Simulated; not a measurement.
# Formation energy of V_F(2) in K₃LuF₆

An F vacancy (V_F(2)) in K₃LuF₆ (P2₁/c), in a supercell of 60 atoms, by PBEsol. The number in brackets tells inequivalent sites apart, in the order of the run's input. Formation energies are given with chemical potentials of the pure elements. For F this is the F-rich limit, where the defect costs the most; other conditions shift all charge states alike. The solid line is the lowest formation energy, dotted lines continue each charge state, and the slope is the charge.

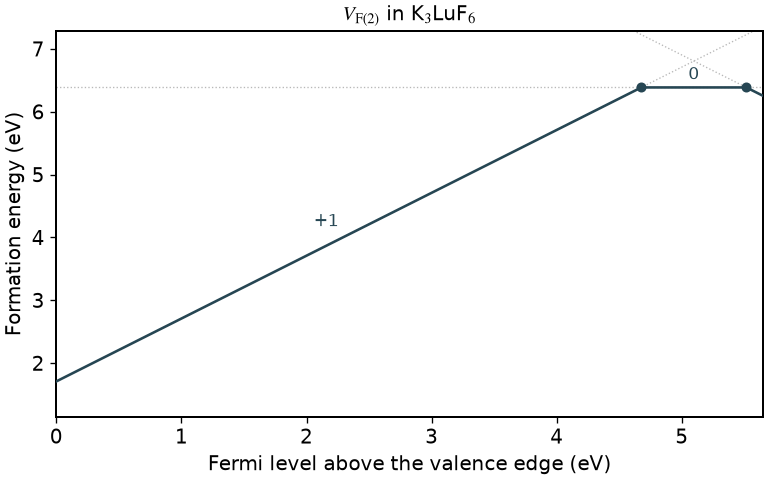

From the valence edge to the conduction edge the lowest charge state goes +1 → 0 → −1. The transition levels are ε(+1/0) = 4.68 eV and ε(0/−1) = 5.52 eV above the valence edge. ε(0/−1) lies so close to a band edge that a cell of 60 atoms can't tell it from a shallow level.

Charge states from +1 to −1 were run. The corrections for finite cell size reach 0.27 eV. PBEsol gives a gap of 5.65 eV, probably less than the measured one, and it can misplace deep levels by an eV or more. The host's structure is taken as given; whether K₃LuF₆ has it at room conditions isn't tested.

Values given without a source come from calculations.

Measured cost of this study's runs, whether or not they are used above, all on 4 threads of Arm Neoverse V1, shared host:

| run | level | formula | atoms | charge | k-mesh | cutoff | runs | wall time |
| --- | --- | --- | --- | --- | --- | --- | --- | --- |
| cell relaxation | PBEsol | K3LuF6 | 20 | 0 | 6×5×3 | 420 eV | 1 | 3.3 min |
| DFPT phonons | PBEsol | K3LuF6 | 20 | 0 | 5×4×3 | 420 eV | 1 | 36 min |
| relaxation of atoms | PBEsol | K18Lu6F35 | 59 | -1 | 1×1×1 | 420 eV | 1 | 2.5 min |
| relaxation of atoms | PBEsol, spin-polarised | K18Lu6F35 | 59 | 0 | 1×1×1 | 420 eV | 1 | 4.4 min |
| relaxation of atoms | PBEsol | K18Lu6F35 | 59 | +1 | 1×1×1 | 420 eV | 1 | 3.1 min |
| relaxation of atoms | PBEsol | K3LuF6 | 60 | 0 | 1×1×1 | 420 eV | 1 | 28 s |
| SCF and bands | PBEsol | K3LuF6 | 20 | 0 | 6×5×3 | 420 eV | 2 | 3.1 min each |
| SCF, from a saved state | PBEsol | K18Lu6F35 | 59 | -1 | 2×2×2 | 420 eV | 1 | 2.3 min |
| SCF, from a saved state | PBEsol, spin-polarised | K18Lu6F35 | 59 | 0 | 2×2×2 | 420 eV | 2 | 7.1 to 7.6 min each |
| SCF and fields at the nuclei, from a saved state | PBEsol, spin-polarised | K18Lu6F35 | 59 | 0 | 2×2×2 | 420 eV | 1 | 4.6 min |
| SCF, from a saved state | PBEsol | K18Lu6F35 | 59 | +1 | 2×2×2 | 420 eV | 1 | 1.9 min |
| SCF | PBEsol | K3LuF6 | 60 | 0 | 2×2×2 | 420 eV | 1 | 80 s |
| place-levels (post-processing) | PBEsol | K18Lu6F35 | 59 | 0 | – | – | 1 | 0.39 s |

Each time is that of one step. Some steps read the files of earlier runs, which need not all be listed here.
